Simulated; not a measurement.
# Geometry relaxation of Si$_{15}$BC$_{16}$ (part 1 of 3)

Si$_{15}$BC$_{16}$ (defect cell, 32 atoms in the cell), computed with DFT PBEsol, scalar-relativistic, plane waves, PAW, spin-polarised.

The structure derives from a Materials Project entry. It belongs to a series of runs on one base structure; here: B_Si, charge +0, atoms relaxed at the host's cell.

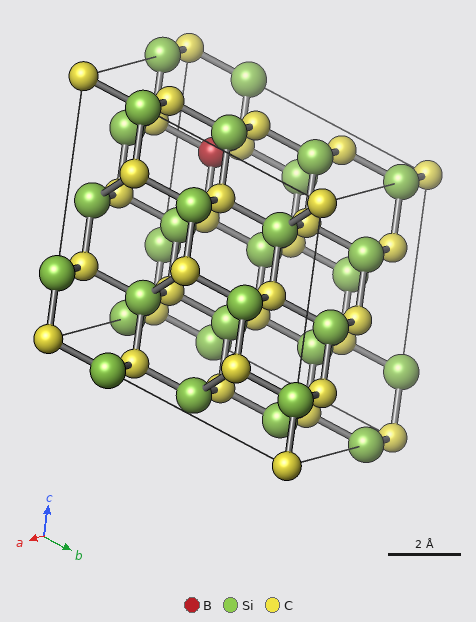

**Figure 1.** The structure as given in the input (ball-and-stick view of the cell of the calculation, seen slightly off an axis). An atom can appear more than once, as a periodic image. Near neighbours in the periodic cell (some may lie outside the picture): B has 4 C at 1.89 Å; Si has 4 C at 1.89 Å; C has 1 B at 1.89 Å and 3 Si at 1.89 Å; C has 4 Si at 1.89 Å.

### Input
```yaml
crystal:
  lattice:
    - [-4.3567947893, 4.3567947893, -4.3567947893]
    - [4.3567947893, 4.3567947893, 4.3567947893]
    - [4.3567947893, -4.3567947893, -4.3567947893]
  atoms:
    - { symbol: B, position: [0.25, 0.25, 0.75], spin: 0.2 }
    - { symbol: Si, position: [0.0, 0.5, 0.75] }
    - { symbol: Si, position: [0.5, 0.25, 0.5] }
    - { symbol: Si, position: [0.75, 0.75, 0.75] }
    - { symbol: Si, position: [0.25, 0.5, 0.5] }
    - { symbol: Si, position: [0.5, 0.0, 0.75] }
    - { symbol: Si, position: [0.0, 0.75, 0.5] }
    - { symbol: Si, position: [0.75, 0.25, 0.25] }
    - { symbol: Si, position: [0.5, 0.5, 0.25] }
    - { symbol: Si, position: [0.75, 0.0, 0.5] }
    - { symbol: Si, position: [0.0, 0.25, 0.0] }
    - { symbol: Si, position: [0.25, 0.75, 0.25] }
    - { symbol: Si, position: [0.0, 0.0, 0.25] }
    - { symbol: Si, position: [0.75, 0.5, 0.0] }
    - { symbol: Si, position: [0.5, 0.75, 0.0] }
    - { symbol: Si, position: [0.25, 0.0, 0.0] }
    - { symbol: C, position: [0.25, 0.25, 0.5], spin: 0.2 }
    - { symbol: C, position: [0.0, 0.5, 0.5] }
    - { symbol: C, position: [0.5, 0.25, 0.25] }
    - { symbol: C, position: [0.75, 0.75, 0.5] }
    - { symbol: C, position: [0.25, 0.5, 0.25] }
    - { symbol: C, position: [0.5, 0.0, 0.5] }
    - { symbol: C, position: [0.0, 0.75, 0.25] }
    - { symbol: C, position: [0.75, 0.25, 0.0] }
    - { symbol: C, position: [0.5, 0.5, 0.0], spin: 0.2 }
    - { symbol: C, position: [0.75, 0.0, 0.25] }
    - { symbol: C, position: [0.0, 0.25, 0.75], spin: 0.2 }
    - { symbol: C, position: [0.25, 0.75, 0.0] }
    - { symbol: C, position: [0.0, 0.0, 0.0] }
    - { symbol: C, position: [0.75, 0.5, 0.75] }
    - { symbol: C, position: [0.5, 0.75, 0.75] }
    - { symbol: C, position: [0.25, 0.0, 0.75], spin: 0.2 }
  host:
    lattice:
      - [0.0, 2.1783973946, 2.1783973946]
      - [2.1783973946, 0.0, 2.1783973946]
      - [2.1783973946, 2.1783973946, 0.0]
    atoms:
      - { symbol: Si, position: [0.25, 0.25, 0.25] }
      - { symbol: C, position: [0.0, 0.0, 0.0] }
basis:
  ecutwfc: 420
  xc_grid: 2
kpoints:
  mp_grid: { grid: [2, 2, 2], shift: [0.5, 0.5, 0.5] }
hamiltonian:
  xc: pbesol
scf:
  occupations: { method: gaussian, width: 0.02 }
  lower_state_search: "off"
output:
  forces: true
  stress: false
  eigenvalues: true
  populations: true
  charged_corrections:
    defect_position: [0.25, 0.25, 0.75]
    epsilon: [[10.4361, 0.0, 0.0], [0.0, 10.4361, 0.0], [0.0, 0.0, 10.4361]]
  write_density: true
  write_potential: true
  elf: true
  volumetric_format: npy
magnetization:
  spin_polarized: true
relax:
  adjacent_minimum: "off"
  f_tol: 0.03
  max_steps: 40
```

Command:
```bash
dft run input.yaml --threads 8 --pin off --max-ram 16384MiB --backend cpu --events-out ev --progress --plain --runs-dir out
```

### Output
```
Engine: dft, aarch64-unknown-linux-gnu
Pseudopotentials: kind: paw
Pseudopotential: B, paw, valence charge 3, recommended cutoff 420 eV (normal), B.paw
Pseudopotential: Si, paw, valence charge 4, recommended cutoff 420 eV (normal), Si.paw
Pseudopotential: C, paw, valence charge 4, recommended cutoff 420 eV (normal), C.paw
Functional definition: PBEsol
  exchange = pbesol_x
  correlation = pbesol_c
Crystal: 32 atoms, lattice volume = 330.797 Å³
Basis set: ecut = 420 eV, 6531 PW (Γ), exchange–correlation on 108×108×108 points (8 copies of the dense FFT grid, shifted against one another)
Bands: 96, of which v1, the nominal top of the filled ones, is band 64 counted from 1 (63 counted from 0)
Symmetry: 24 space group operations
Space group: I-43m (ITA 217), of the structure as read, at distance tolerance 6.9e-5 Å
Magnetic group: BNS 217.78 (UNI 1580), of the structure as read, at distance tolerance 6.9e-5 Å
k-points: 2 of 8 (time reversal used)
Non-local potential: B, projectors of the file, l = 0: 2, l = 1: 2, l = 2: 1
Non-local potential: Si, projectors of the file, l = 0: 2, l = 1: 2, l = 2: 2
Non-local potential: C, projectors of the file, l = 0: 2, l = 1: 2, l = 2: 1
PAW form: soft (Blöchl's): semilocal exchange-correlation on the pseudo side does not see the compensation charge
PAW frozen core: B, regenerated for the run's functional, and the local potential with it (the file was generated under x = pbe(κ = 0.804, μ = 0.2195149727645171), c = pbe(β = 0.06672455060314922))
PAW frozen core: Si, regenerated for the run's functional, and the local potential with it (the file was generated under x = pbe(κ = 0.804, μ = 0.2195149727645171), c = pbe(β = 0.06672455060314922))
PAW frozen core: C, regenerated for the run's functional, and the local potential with it (the file was generated under x = pbe(κ = 0.804, μ = 0.2195149727645171), c = pbe(β = 0.06672455060314922))
PAW one-centre angular grid: B, 110 points (default); XC on 64 Gauss nodes
PAW one-centre angular grid: Si, 110 points (default); XC on 64 Gauss nodes
PAW one-centre angular grid: C, 110 points (default); XC on 64 Gauss nodes
Initial density: superposition of atomic densities (chi_scale 0.1, normalization cell)
Starting moments: Σ|m| = 1 μB on 5 of 32 sites
Initial wavefunctions: pseudopotential atomic-orbital guess
Functional: x = pbesol(κ = 0.804, μ = 0.12345679012345678), c = pbesol(β = 0.046)
SCF iter   1: F=—  HF=-13451.992274 eV  |F-HF|=—  |Δ(HF+E_count)|=         —  Δρ=7.12e-2 (↑7.12e-2 ↓7.05e-2)  dr2=8.07e1  dr2_m=1.38e-2  M=0.783 μB ∫|m|=0.802 μB  β_m=0.30  ethr=3.10e-3  ⟨swp⟩=6.5  Hψ=1796  notcnv=0  defer=9
preconditioner: auto → Resta (q_TF=auto, 2.326 Å⁻¹)  ε∞=4.3  [insulator: Δε(μ)=0.152 eV  Ē_g=12.704 eV  σ=0.020 eV  W_gap=0.86  n_scr=78 (ndim 8)  ℏωp=23.0 eV  f_vac=0.000  D(μ)=29.90/eV (n_scr^D=368)  ε∞_Penn≈4.3]
spin=Collinear: Resta preconditioning applied to the charge; magnetization (m = ρ↑ − ρ↓) channel mixes plain (no charge-response kernel on spin).
SCF iter   2: F=—  HF=-13434.587656 eV  |F-HF|=—  |Δ(HF+E_count)|=    1.74e1  Δρ=3.99e-2 (↑3.93e-2 ↓3.99e-2)  dr2=2.46e1  dr2_m=1.47e-2  M=0.500 μB ∫|m|=0.535 μB  β_m=0.30  ethr=3.10e-3  ⟨swp⟩=3.0  Hψ=749  notcnv=0  defer=99
SCF iter   3: F=—  HF=-13427.369848 eV  |F-HF|=—  |Δ(HF+E_count)|=    7.22e0  Δρ=1.39e-2 (↑1.39e-2 ↓1.38e-2)  dr2=1.46e0  dr2_m=9.43e-3  M=0.500 μB ∫|m|=0.526 μB  β_m=0.30  ethr=3.10e-3  ⟨swp⟩=3.0  Hψ=600  notcnv=0  defer=99
SCF iter   4: F=—  HF=-13427.017792 eV  |F-HF|=—  |Δ(HF+E_count)|=   3.52e-1  Δρ=2.98e-3 (↑2.98e-3 ↓2.71e-3)  dr2=6.75e-2  dr2_m=4.86e-3  M=0.500 μB ∫|m|=0.524 μB  β_m=0.30  ethr=1.15e-3  ⟨swp⟩=2.5  Hψ=506  notcnv=0  defer=88
SCF iter   5: F=—  HF=-13427.022286 eV  |F-HF|=—  |Δ(HF+E_count)|=   4.49e-3  Δρ=1.59e-3 (↑1.59e-3 ↓1.40e-3)  dr2=1.52e-2  dr2_m=2.71e-3  M=0.500 μB ∫|m|=0.522 μB  β_m=0.30  ethr=5.31e-5  ⟨swp⟩=3.0  Hψ=590  notcnv=0  defer=88
SCF iter   6: F=—  HF=-13427.022965 eV  |F-HF|=—  |Δ(HF+E_count)|=   6.79e-4  Δρ=8.64e-4 (↑8.11e-4 ↓8.64e-4)  dr2=1.71e-3  dr2_m=1.57e-3  M=0.500 μB ∫|m|=0.520 μB  β_m=0.30  ethr=1.20e-5  ⟨swp⟩=2.0  Hψ=528  notcnv=0  defer=88
SCF iter   7: F=—  HF=-13427.024372 eV  |F-HF|=—  |Δ(HF+E_count)|=   1.41e-3  Δρ=6.17e-4 (↑5.85e-4 ↓6.17e-4)  dr2=4.64e-4  dr2_m=8.92e-4  M=0.500 μB ∫|m|=0.519 μB  β_m=0.30  ethr=1.34e-6  ⟨swp⟩=2.2  Hψ=582  notcnv=0  defer=88
Mixer restart at iter 7: flushing history
spin-set hold released at iteration 7 (site moments contracting): the magnetisation degrees of freedom join the quasi-Newton model from the next iteration; the mixer history was flushed
SCF iter   8: F=—  HF=-13427.024765 eV  |F-HF|=—  |Δ(HF+E_count)|=   3.92e-4  Δρ=4.64e-4 (↑4.41e-4 ↓4.64e-4)  dr2=2.22e-4  dr2_m=5.13e-4  M=0.500 μB ∫|m|=0.518 μB  β_m=0.65  ethr=3.65e-7  ⟨swp⟩=1.5  Hψ=352  notcnv=0  defer=88
SCF iter   9: F=—  HF=-13427.025310 eV  |F-HF|=—  |Δ(HF+E_count)|=   5.45e-4  Δρ=4.22e-5 (↑4.22e-5 ↓3.44e-5)  dr2=1.68e-6  dr2_m=4.08e-6  M=0.500 μB ∫|m|=0.516 μB  β_m=0.68  ethr=1.75e-7  ⟨swp⟩=2.0  Hψ=549  notcnv=0  defer=88
iter 10 did not close the SCF: its close was put off for a magnetic moment that had not settled (scf_convergence_deferred on its scf_iter line)
SCF iter  10: F=-13427.025315 eV  HF=-13427.025314 eV  |F-HF|=4.25e-7  |Δ(HF+E_count)|=   4.57e-6  Δρ=1.19e-5 (↑1.19e-5 ↓1.19e-5)  dr2=1.49e-7  dr2_m=3.80e-7  M=0.500 μB ∫|m|=0.516 μB  β_m=0.84  ethr=1.32e-9  ⟨swp⟩=19.0  Hψ=3495  notcnv=0
SCF iter  11: F=-13427.025315 eV  HF=-13427.025315 eV  |F-HF|=2.79e-8  |Δ(HF+E_count)|=   5.89e-7  Δρ=2.97e-6 (↑2.97e-6 ↓1.31e-6)  dr2=4.63e-8  dr2_m=8.92e-9  M=0.500 μB ∫|m|=0.516 μB  ethr=1.17e-10  ⟨swp⟩=6.0  Hψ=2113  notcnv=0
SCF 1 converged in 11 iterations: F = -13427.025315 eV  dr2 = 4.63e-8
  greatest PAW one-centre occupation: 0.645 electrons in one spin orbital (limit 2), on the C atom at site 22 (counted from 0), in its partial waves of l = 0
relax step   1: F+E_penalty+E_count = -13427.02531485 eV  Δ(F+E_penalty+E_count) = +0.000e0 eV  max|allowed force component| = 9.645e-1 eV/Å  Δτ_max = 0.0000 Å  (11 SCF iters, dr2 threshold 2.25e-5 eV, accepted)
Initial density: handed on by an earlier stage of this run
Starting moments: Σ|m| = 1 μB on 5 of 32 sites; this step starts from the density that it was given
Initial wavefunctions: those handed on with the density
iter 1 solved again at ethr=3.10e-4 eV; its pass at ethr=3.10e-3 eV (dr2=3.94e-1 eV) is discarded
SCF iter   1: F=—  HF=-13427.591097 eV  |F-HF|=—  |Δ(HF+E_count)|=         —  Δρ=4.51e-3 (↑4.15e-3 ↓4.51e-3)  dr2=3.99e-1  dr2_m=4.03e-4  M=0.500 μB ∫|m|=0.515 μB  β_m=0.30  ethr=3.10e-4  ⟨swp⟩=1.0  Hψ=1244  notcnv=0  defer=96
preconditioner: auto → Resta (q_TF=auto, 2.326 Å⁻¹)  ε∞=4.8  [insulator: Δε(μ)=0.054 eV  Ē_g=11.829 eV  σ=0.020 eV  W_gap=0.67  n_scr=78 (ndim 8)  ℏωp=23.0 eV  f_vac=0.000  D(μ)=19.38/eV (n_scr^D=200)  ε∞_Penn≈4.8]
spin=Collinear: Resta preconditioning applied to the charge; magnetization (m = ρ↑ − ρ↓) channel mixes plain (no charge-response kernel on spin).
SCF iter   2: F=—  HF=-13427.518700 eV  |F-HF|=—  |Δ(HF+E_count)|=   7.24e-2  Δρ=2.91e-3 (↑2.66e-3 ↓2.91e-3)  dr2=1.42e-1  dr2_m=1.87e-4  M=0.499 μB ∫|m|=0.515 μB  β_m=0.53  ethr=3.10e-4  ⟨swp⟩=1.5  Hψ=342  notcnv=0  defer=96
SCF iter   3: F=—  HF=-13427.476009 eV  |F-HF|=—  |Δ(HF+E_count)|=   4.27e-2  Δρ=5.03e-4 (↑4.77e-4 ↓5.03e-4)  dr2=3.16e-3  dr2_m=1.04e-5  M=0.499 μB ∫|m|=0.515 μB  β_m=0.67  ethr=1.12e-4  ⟨swp⟩=3.0  Hψ=492  notcnv=0  defer=96
SCF iter   4: F=—  HF=-13427.475225 eV  |F-HF|=—  |Δ(HF+E_count)|=   7.84e-4  Δρ=1.06e-4 (↑1.06e-4 ↓1.02e-4)  dr2=1.79e-4  dr2_m=4.36e-7  M=0.499 μB ∫|m|=0.515 μB  β_m=0.76  ethr=2.49e-6  ⟨swp⟩=2.0  Hψ=538  notcnv=0  defer=96
SCF iter   5: F=-13427.475213 eV  HF=-13427.475213 eV  |F-HF|=1.73e-7  |Δ(HF+E_count)|=   1.26e-5  Δρ=2.58e-5 (↑2.53e-5 ↓2.58e-5)  dr2=6.67e-6  dr2_m=1.95e-8  M=0.499 μB ∫|m|=0.515 μB  ethr=4.58e-8  ⟨swp⟩=17.5  Hψ=3589  notcnv=0
SCF 2 converged in 5 iterations: F = -13427.475213 eV  dr2 = 6.67e-6
  greatest PAW one-centre occupation: 0.644 electrons in one spin orbital (limit 2), on the C atom at site 30 (counted from 0), in its partial waves of l = 0
relax step   2: F+E_penalty+E_count = -13427.47521265 eV  Δ(F+E_penalty+E_count) = -4.499e-1 eV  max|allowed force component| = 4.581e-1 eV/Å  Δτ_max = 0.0815 Å  (5 SCF iters, dr2 threshold 5.81e-5 eV, accepted)
SCF iter   1: F=—  HF=-13427.604111 eV  |F-HF|=—  |Δ(HF+E_count)|=         —  Δρ=2.84e-3 (↑2.60e-3 ↓2.84e-3)  dr2=1.96e-1  dr2_m=1.59e-4  M=0.500 μB ∫|m|=0.515 μB  β_m=0.30  ethr=9.93e-4  ⟨swp⟩=4.0  Hψ=736  notcnv=0  defer=88
preconditioner: auto → Resta (q_TF=auto, 2.326 Å⁻¹)  ε∞=4.8  [insulator: Δε(μ)=0.053 eV  Ē_g=11.810 eV  σ=0.020 eV  W_gap=0.67  n_scr=78 (ndim 8)  ℏωp=23.0 eV  f_vac=0.000  D(μ)=19.47/eV (n_scr^D=200)  ε∞_Penn≈4.8]
spin=Collinear: Resta preconditioning applied to the charge; magnetization (m = ρ↑ − ρ↓) channel mixes plain (no charge-response kernel on spin).
SCF iter   2: F=—  HF=-13427.568826 eV  |F-HF|=—  |Δ(HF+E_count)|=   3.53e-2  Δρ=1.79e-3 (↑1.63e-3 ↓1.79e-3)  dr2=6.61e-2  dr2_m=7.30e-5  M=0.499 μB ∫|m|=0.515 μB  β_m=0.51  ethr=1.54e-4  ⟨swp⟩=1.2  Hψ=445  notcnv=0  defer=88
SCF iter   3: F=—  HF=-13427.549760 eV  |F-HF|=—  |Δ(HF+E_count)|=   1.91e-2  Δρ=2.82e-4 (↑2.63e-4 ↓2.82e-4)  dr2=8.05e-4  dr2_m=4.62e-6  M=0.499 μB ∫|m|=0.515 μB  β_m=0.63  ethr=5.21e-5  ⟨swp⟩=3.0  Hψ=526  notcnv=0  defer=88
SCF iter   4: F=—  HF=-13427.549522 eV  |F-HF|=—  |Δ(HF+E_count)|=   2.38e-4  Δρ=7.01e-5 (↑7.01e-5 ↓6.95e-5)  dr2=7.25e-5  dr2_m=3.52e-7  M=0.499 μB ∫|m|=0.515 μB  β_m=0.75  ethr=6.34e-7  ⟨swp⟩=2.5  Hψ=541  notcnv=0  defer=88
SCF iter   5: F=-13427.549512 eV  HF=-13427.549512 eV  |F-HF|=3.74e-7  |Δ(HF+E_count)|=   9.84e-6  Δρ=1.47e-5 (↑1.47e-5 ↓1.40e-5)  dr2=2.06e-6  dr2_m=4.72e-9  M=0.499 μB ∫|m|=0.515 μB  ethr=1.03e-8  ⟨swp⟩=18.2  Hψ=3519  notcnv=0
SCF 3 converged in 5 iterations: F = -13427.549512 eV  dr2 = 2.06e-6
  greatest PAW one-centre occupation: 0.643 electrons in one spin orbital (limit 2), on the C atom at site 28 (counted from 0), in its partial waves of l = 0
relax step   3: F+E_penalty+E_count = -13427.54951165 eV  Δ(F+E_penalty+E_count) = -7.430e-2 eV  max|allowed force component| = 8.772e-2 eV/Å  Δτ_max = 0.0514 Å  (5 SCF iters, dr2 threshold 1.31e-5 eV, accepted)
SCF iter   1: F=—  HF=-13427.553526 eV  |F-HF|=—  |Δ(HF+E_count)|=         —  Δρ=3.82e-4 (↑3.65e-4 ↓3.82e-4)  dr2=2.71e-3  dr2_m=2.61e-6  M=0.499 μB ∫|m|=0.515 μB  β_m=0.30  ethr=5.07e-5  ⟨swp⟩=3.0  Hψ=688  notcnv=0  defer=88
preconditioner: auto → Resta (q_TF=auto, 2.326 Å⁻¹)  ε∞=4.8  [insulator: Δε(μ)=0.053 eV  Ē_g=11.805 eV  σ=0.020 eV  W_gap=0.67  n_scr=78 (ndim 8)  ℏωp=23.0 eV  f_vac=0.000  D(μ)=19.38/eV (n_scr^D=200)  ε∞_Penn≈4.8]
spin=Collinear: Resta preconditioning applied to the charge; magnetization (m = ρ↑ − ρ↓) channel mixes plain (no charge-response kernel on spin).
SCF iter   2: F=—  HF=-13427.553151 eV  |F-HF|=—  |Δ(HF+E_count)|=   3.75e-4  Δρ=2.34e-4 (↑2.24e-4 ↓2.34e-4)  dr2=8.47e-4  dr2_m=1.11e-6  M=0.499 μB ∫|m|=0.515 μB  β_m=0.49  ethr=2.13e-6  ⟨swp⟩=1.0  Hψ=444  notcnv=0  defer=88
SCF iter   3: F=—  HF=-13427.552946 eV  |F-HF|=—  |Δ(HF+E_count)|=   2.05e-4  Δρ=5.94e-5 (↑5.90e-5 ↓5.94e-5)  dr2=3.62e-5  dr2_m=8.41e-8  M=0.499 μB ∫|m|=0.515 μB  β_m=0.62  ethr=6.67e-7  ⟨swp⟩=2.0  Hψ=444  notcnv=0  defer=88
SCF iter   4: F=—  HF=-13427.552874 eV  |F-HF|=—  |Δ(HF+E_count)|=   7.23e-5  Δρ=1.43e-5 (↑1.43e-5 ↓1.41e-5)  dr2=3.13e-6  dr2_m=5.11e-9  M=0.499 μB ∫|m|=0.515 μB  β_m=0.73  ethr=2.85e-8  ⟨swp⟩=2.5  Hψ=510  notcnv=0  defer=88
iter 5 did not close the SCF: its close was put off for a magnetic moment that had not settled (scf_convergence_deferred on its scf_iter line)
SCF iter   5: F=-13427.552873 eV  HF=-13427.552873 eV  |F-HF|=1.36e-9  |Δ(HF+E_count)|=   4.04e-7  Δρ=2.52e-6 (↑2.52e-6 ↓2.51e-6)  dr2=6.63e-8  dr2_m=2.14e-10  M=0.499 μB ∫|m|=0.515 μB  β_m=0.80  ethr=7.87e-11  ⟨swp⟩=13.2  Hψ=2881  notcnv=0
SCF iter   6: F=-13427.552874 eV  HF=-13427.552874 eV  |F-HF|=3.31e-10  |Δ(HF+E_count)|=   8.19e-9  Δρ=7.19e-7 (↑6.87e-7 ↓7.19e-7)  dr2=5.09e-9  dr2_m=1.75e-11  M=0.499 μB ∫|m|=0.515 μB  ethr=5.22e-11  ⟨swp⟩=5.0  Hψ=1868  notcnv=0
SCF 4 converged in 6 iterations: F = -13427.552874 eV  dr2 = 5.09e-9
relax step   4: F+E_penalty+E_count = -13427.55287350 eV  Δ(F+E_penalty+E_count) = -3.362e-3 eV  max|allowed force component| = 1.536e-2 eV/Å  Δτ_max = 0.0054 Å  (6 SCF iters, accepted)
```

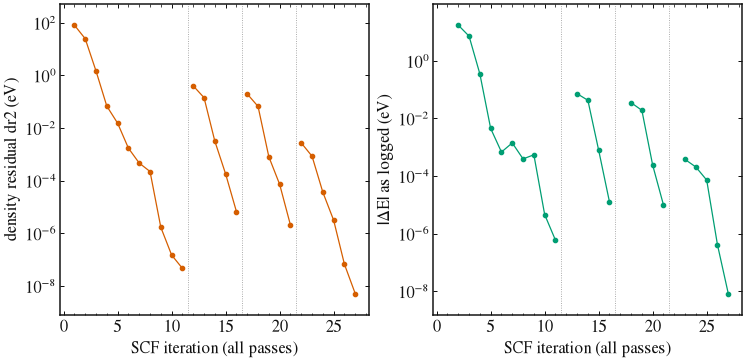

**Figure 2.** Convergence of the self-consistent field: density residual dr2 and size of the energy change against the SCF iteration. The dotted lines part the SCF passes of the relaxation: geometry steps, rejected trials and re-solves on a re-selected basis. The passes take 11, 5, 5 and 6 iterations.

The PBEsol relaxation behind this (32 atoms in its input) needed 12 s on 8 threads of Arm Neoverse V2, with a peak memory of 0.94 GiB. The machine was shared, so the time is rough. The program was a development build.
